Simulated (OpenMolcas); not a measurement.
# Pd⁵⁺ among point charges: CASSCF and CASPT2 levels and susceptibility

Aim: the splitting of the states of Pd⁵⁺ in the field of 4 point charges, its lowest levels with spin-orbit coupling and its magnetic susceptibility.

Program: OpenMolcas 26.06. Level of theory: state-averaged CASSCF and CASPT2, spin-orbit coupling by RASSI with atomic mean-field integrals. These are calculated values, not measurements, unless marked.

## (1) The atom as given

| Quantity | Value |
| --- | --- |
| Species | Pd⁵⁺ (palladium, Z = 46, 41 electrons) |
| Basis | ANO-RCC-VDZP [6s5p3d1f], 43 functions |
| Scalar Hamiltonian | DKH2, point nucleus |
| Inactive shells | 1s 2s 2p 3s 3p 3d 4s 4p |
| Active space | 5 electrons in 5 orbitals (4d) |
| Some configurations of this space | 4d⁵ |
| Orbitals | optimised for each spin and parity, averaged over all roots |

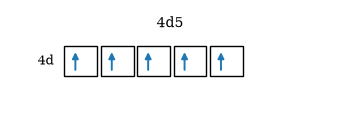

The shells outside the core, filled by Hund's rule for the drawing.

The ion sits among 4 point charges of -1 e arranged as a tetrahedron (Td), 2.27 Å from the ion.

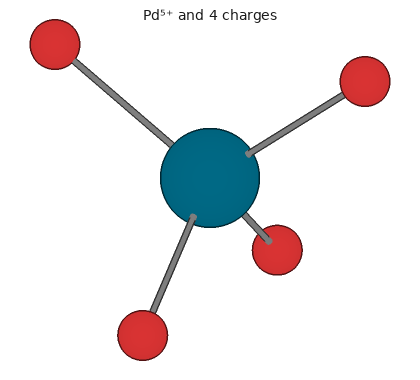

The ion and the point charges (red).

Each step is its own input file, run in one work folder so that later steps find the files of earlier ones. Labels, J, g values, rates, χT and fits are worked out afterwards by a script from the matrices that RASSI stores.

## (2) Basis and integrals

Input file a.inp:

```
&GATEWAY
Coord
1

Pd 0.0 0.0 0.0
Basis=ANO-RCC-VDZP
Group=NoSym
NoMove
AngMom=0.0 0.0 0.0
AMFI
XField
4 Angstrom 0
1.310585 1.310585 1.310585 -1.000000
1.310585 -1.310585 -1.310585 -1.000000
-1.310585 1.310585 -1.310585 -1.000000
-1.310585 -1.310585 1.310585 -1.000000
&SEWARD
```

Command:

```bash
> OMP_NUM_THREADS=1 MOLCAS_MEM=1689 MOLCAS_PROJECT=a pymolcas a.inp > a.log
```

Log:

```text
Basis set label: PD.ANO-RCC...6S5P3D1F.

      Electronic valence basis set:
      ------------------
      Associated Effective Charge  46.000000 au
      Associated Actual Charge     46.000000 au
      Nuclear Model: Point charge

      Shell  nPrim  nBasis  Cartesian Spherical Contaminant
         s      21       6        X
         p      18       5        X
         d      13       3                 X
         f       6       1                 X
                  Relativistic Douglas-Kroll-Hess integrals:
                    - DKH order of Hamiltonian: 2
                    - DKH order of Properties : 0
                  Atomic mean-field integrals
```

## (3) CASSCF: sextets, 1 root

Input file a.inp:

```
&RASSCF
FileOrb=start.orb
Symmetry=1
Spin=6
nActEl=5 0 0
Inactive=18
Ras2=5
CIRoot=1 1 1
SDav=1
CIMx=300
Iter=120 100
PrWF=0.3
OrbListing=Nothing
MaxOrb=0
>>> COPY $Project.JobIph JOB001
```

Command:

```bash
> OMP_NUM_THREADS=1 MOLCAS_MEM=1689 MOLCAS_PROJECT=a pymolcas a.inp > a.log
```

start.orb holds the contracted functions of the basis, ordered by shell, or the orbitals of the step before.

Log:

```text
Wave function specifications:
      -----------------------------

      Number of closed shell electrons          36
      Number of electrons in active shells       5
      Max number of holes in RAS1 space          0
      Max nr of electrons in RAS3 space          0
      Number of inactive orbitals               18
      Number of active orbitals                  5
      Number of secondary orbitals              20
      Spin quantum number                      2.5
      State symmetry                             1
Orbital specifications:
      -----------------------

      Symmetry species                           1
                                                 a
      Frozen orbitals                            0
      Inactive orbitals                         18
      Active orbitals                            5
      RAS1 orbitals                              0
      RAS2 orbitals                              5
      RAS3 orbitals                              0
      Secondary orbitals                        20
      Deleted orbitals                           0
      Number of basis functions                 43
      Number of CSFs                             1
      Number of root(s) required                 1
      Iter CI   SX   CI       RASSCF       Energy    max ROT     max BLB   max BLB  Level Ln srch  Step   QN
          iter iter root      energy       change     param      element    value   shift minimum  type update
 Nr of preliminary CI iterations:   1
      Total energies have been shifted. Add                -5000.00 au
        1   1    7    1   -39.46479070    0.00E+00   2.42E-01*  18  28 1  7.46E-01*  0.00   0.00    SX    NO
        2   1    7    1   -40.55435802   -1.09E+00*  4.33E-02   16  29 1  1.80E-01*  0.00   0.00    SX    NO
        3   1    7    1   -40.58450126   -3.01E-02* -2.06E-03   18  31 1  2.49E-02*  0.00   0.00    SX    NO
        4   1    6    1   -40.58474672   -2.45E-04*  1.04E-03   21  34 1  1.81E-03*  0.00   0.00    SX    NO
        5   1    5    1   -40.58475510   -8.38E-06*  1.82E-04   17  30 1  8.58E-04*  0.00   0.79    QN   YES
        6   1    4    1   -40.58475581   -7.09E-07*  4.82E-06   16  26 1 -2.53E-05   0.00   1.01    QN   YES
        7   1    3    1   -40.58475581   -6.44E-10   1.59E-06   17  22 1  3.30E-06   0.00   1.14    QN   YES
      Convergence after  7 iterations
        8   1    3    1   -40.58475581   -2.27E-11   1.59E-06   18  19 1  5.41E-07   0.00   1.14    QN   YES
      Natural orbitals and occupation numbers for root  1
      sym 1:   1.000000   1.000000   1.000000   1.000000   1.000000
::    RASSCF root number  1 Total energy:  -5040.58475581
```

## (4) Reference wave functions, quartets, 24 roots

Input file a.inp:

```
&RASSCF
FileOrb=start.orb
Symmetry=1
Spin=4
nActEl=5 0 0
Inactive=18
Ras2=5
CIRoot=24 24 1
SDav=24
CIMx=300
Iter=120 100
PrWF=0.3
OrbListing=Nothing
MaxOrb=0
>>> COPY $Project.JobIph JOB002
```

Log, shortened:

```text
[...]
      Number of active orbitals                  5
[...]
      Spin quantum number                      1.5
[...]
      Active orbitals                            5
[...]
      Number of CSFs                            24
      Number of root(s) required                24
[...]
      Convergence after  7 iterations
[...]
      Natural orbitals and occupation numbers for root  1
      sym 1:   0.848772   1.152456   1.019233   0.982833   0.996707
      Natural orbitals and occupation numbers for root  2
      sym 1:   0.979094   0.997017   1.149282   0.852039   1.022567
      Natural orbitals and occupation numbers for root  3
      sym 1:   0.982321   0.848993   1.152156   0.996951   1.019579
::    RASSCF root number  1 Total energy:  -5040.43435220
::    RASSCF root number  2 Total energy:  -5040.43435220
::    RASSCF root number  3 Total energy:  -5040.43435220
[...]
::    RASSCF root number 21 Total energy:  -5040.33454237
::    RASSCF root number 22 Total energy:  -5040.33447910
::    RASSCF root number 23 Total energy:  -5040.33447910
::    RASSCF root number 24 Total energy:  -5040.33447910
```

## (5) Reference wave functions, doublets, 75 roots

Input file a.inp:

```
&RASSCF
FileOrb=start.orb
Symmetry=1
Spin=2
nActEl=5 0 0
Inactive=18
Ras2=5
CIRoot=75 75 1
SDav=75
CIMx=300
Iter=120 100
PrWF=0.3
OrbListing=Nothing
MaxOrb=0
>>> COPY $Project.JobIph JOB003
```

Log, shortened:

```text
[...]
      Number of active orbitals                  5
[...]
      Spin quantum number                      0.5
[...]
      Active orbitals                            5
[...]
      Number of CSFs                            75
      Number of root(s) required                75
[...]
      Convergence after  6 iterations
[...]
      Natural orbitals and occupation numbers for root  1
      sym 1:   0.913074   1.103911   1.087535   0.984639   0.910841
      Natural orbitals and occupation numbers for root  2
      sym 1:   0.910968   1.103562   1.089184   0.909121   0.987165
      Natural orbitals and occupation numbers for root  3
      sym 1:   0.983616   1.086784   1.104100   0.913459   0.912041
::    RASSCF root number  1 Total energy:  -5040.36893223
::    RASSCF root number  2 Total energy:  -5040.36893223
::    RASSCF root number  3 Total energy:  -5040.36893223
[...]
::    RASSCF root number 27 Total energy:  -5040.31884161
::    RASSCF root number 28 Total energy:  -5040.31884161
::    RASSCF root number 29 Total energy:  -5040.31876489
::    RASSCF root number 30 Total energy:  -5040.31876489
```

## (6) RASSI: spin-orbit coupling between the states

Input file a.inp:

```
&RASSI
NrOfJobIphs=3 1 24 75
1
1 2 3 4 5 6 7 8 9 10 11 12 13 14 15 16 17 18 19 20 21 22 23 24
1 2 3 4 5 6 7 8 9 10 11 12 13 14 15 16 17 18 19 20 21 22 23 24 25 26 27
28 29 30 31 32 33 34 35 36 37 38 39 40 41 42 43 44 45 46 47 48 49 50 51
52 53 54 55 56 57 58 59 60 61 62 63 64 65 66 67 68 69 70 71 72 73 74 75
IphNames
JOB001
JOB002
JOB003
EJob
SpinOrbit
DIPRint=1.0
SOCoupling=1000.0
Subsets=2
Property=9
'ANGMOM' 1 'ANGMOM' 2 'ANGMOM' 3 'MLTPL  1' 1 'MLTPL  1' 2 'MLTPL  1' 3
'AMFI' 1 'AMFI' 2 'AMFI' 3
SOProperty=3
'ANGMOM' 1 'ANGMOM' 2 'ANGMOM' 3
```

Command:

```bash
> OMP_NUM_THREADS=1 MOLCAS_MEM=1689 MOLCAS_PROJECT=a pymolcas a.inp > a.log
```

Log, shortened:

```text
SPIN-FREE ENERGIES:
  (Shifted by EMIN (a.u.) =      -5040.5847558086)
 SF State       Relative EMIN(au)   Rel lowest level(eV)    D:o, cm**(-1)      L_eff
     1             0.0000000000        0.0000000000              0.0000         0.0
     2             0.1504036111        4.0926907540          33009.7771         4.0
     3             0.1504036111        4.0926907540          33009.7771         4.0
     4             0.1504036111        4.0926907540          33009.7771         4.0
     5             0.1506030503        4.0981177708          33053.5489         4.0
     6             0.1506224454        4.0986455391          33057.8057         4.0
     7             0.1506224454        4.0986455391          33057.8057         4.0
     8             0.1506224454        4.0986455391          33057.8057         4.0
     9             0.1506271079        4.0987724126          33058.8290         4.0
    10             0.1506271079        4.0987724126          33058.8290         4.0
[...]
Eigenvalues of complex Hamiltonian:
   -----------------------------------
  (Shifted by EMIN (a.u.) =      -5040.5847558086)
 SO State       Relative EMIN(au)   Rel lowest level(eV)    D:o, cm**(-1)     J-value
     1            -0.0024803780        0.0000000000              0.0000         2.0
     2            -0.0024803780        0.0000000000              0.0000         2.0
     3            -0.0024803780        0.0000000000              0.0000         2.0
     4            -0.0024803780        0.0000000000              0.0000         1.9
     5            -0.0024802365        0.0000038507              0.0311         2.0
     6            -0.0024802365        0.0000038507              0.0311         2.0
     7             0.1449170406        4.0108880897          32349.9941         1.4
     8             0.1449170406        4.0108880897          32349.9941         1.4
     9             0.1449170406        4.0108880896          32349.9941         2.5
    10             0.1449170406        4.0108880896          32349.9941         2.4
    11             0.1455626905        4.0284571196          32491.6979         2.0
[...]
```

These steps took 21 s in all on 1 thread of Arm Neoverse V2, shared host.

Spin-free states, with their symmetry labels:

```csv
state,degeneracy,E (cm-1),free-ion L (%)
6A1,1,0,S (100)
4T1,3,33010,G (99)
4A1,1,33054,G (100)
4T2,3,33058,G (100)
4E,2,33059,G (100)
4T1,3,38692,P (99)
4T2,3,40637,D (100)
4E,2,40640,D (100)
2T2,3,47368,I (99)
2T1,3,47390,I (100)
2A2,1,47396,I (100)
2A1,1,47415,I (100)
2T2,3,47416,I (100)
2E,2,47425,I (100)
2T2,3,53797,D (88)
2E,2,53997,D (99)
4A2,1,54859,F (100)
4T2,3,54916,F (100)
4T1,3,54929,F (100)
2T1,3,55137,F (99)
2A2,1,55179,F (100)
2T2,3,55303,F (88)
2T1,3,58361,H (97)
2E,2,58378,H (95)
```

With spin-orbit coupling:

```tsv
E (cm-1)	Degeneracy	Label	2S+1	g
0.0	6		6	
32350	4	Γ8	4	
32492	2	Γ7	4	1.01 1.01 1.01
32898	2	Γ6	4	2.05 2.05 2.05
32928	4	Γ8	4	
32980	2	Γ7	4	2.59 2.59 2.59
33072	2	Γ7	4	4.27 4.27 4.27
33078	4	Γ8	4	
33086	4	Γ8	4	
33101	2	Γ6	4	4.41 4.41 4.41
33199	2	Γ6	4	3.78 3.78 3.78
33228	4	Γ8	4	
33289	4	Γ8	4	
36045	2	Γ7	4	2.46 2.46 2.46
36124	4	Γ8	4	
36958	4	Γ8	4	
38127	2	Γ6	4	2.11 2.11 2.11
40357	2	Γ7	4	4.27 4.27 4.27
40481	4	Γ8	4	
40552	2	Γ6	4	3.30 3.30 3.30
41944	2	Γ6	4	0.55 0.55 0.55
42562	2	Γ7	4	2.41 2.41 2.41
42577	4	Γ8	4	
42761	4	Γ8	4
```

The table of states holds 24 of 43 computed; the rest, higher up, is left out. Principal g values are given for doublets only; a zero marks a field direction without first-order Zeeman splitting.

Powder χT (cm³ K/mol): 4.36 at 2 K, 4.36 at 5 K, 4.36 at 10 K, 4.36 at 20 K, 4.36 at 50 K, 4.36 at 100 K, 4.36 at 150 K, 4.36 at 200 K, 4.36 at 250 K, 4.36 at 300 K.

A ligand-field fit to the states below 45000 cm-1 gives 10Dq = -464 cm-1, B = 1085 cm-1 and C = 4438 cm-1 (C/B = 4.09), with a deviation of 8 cm-1.

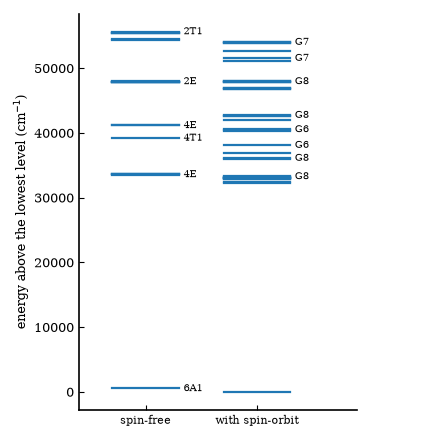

The states in the field without (left) and with (right) spin-orbit coupling.

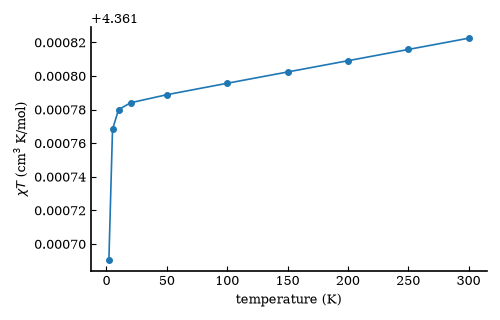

χT against temperature.

Orbitals of the lowest block (energies include the constant potential of the surroundings):

```csv
shell,space,energy (hartree),mean occupation,⟨r²⟩ (bohr²)
1s,inactive,-901.0249,2.000,0.00133
2s,inactive,-136.3674,2.000,0.0224
2p,inactive,-122.3001,6.000,0.0177
3s,inactive,-27.5385,2.000,0.163
3p,inactive,-22.7826,6.000,0.165
3d,inactive,-15.2031,10.000,0.151
4s,inactive,-5.7087,2.000,1.02
4p,inactive,-4.2032,6.000,1.15
4d,RAS2,,5.000,1.68
```

(Part 1 of 2 ends here.)
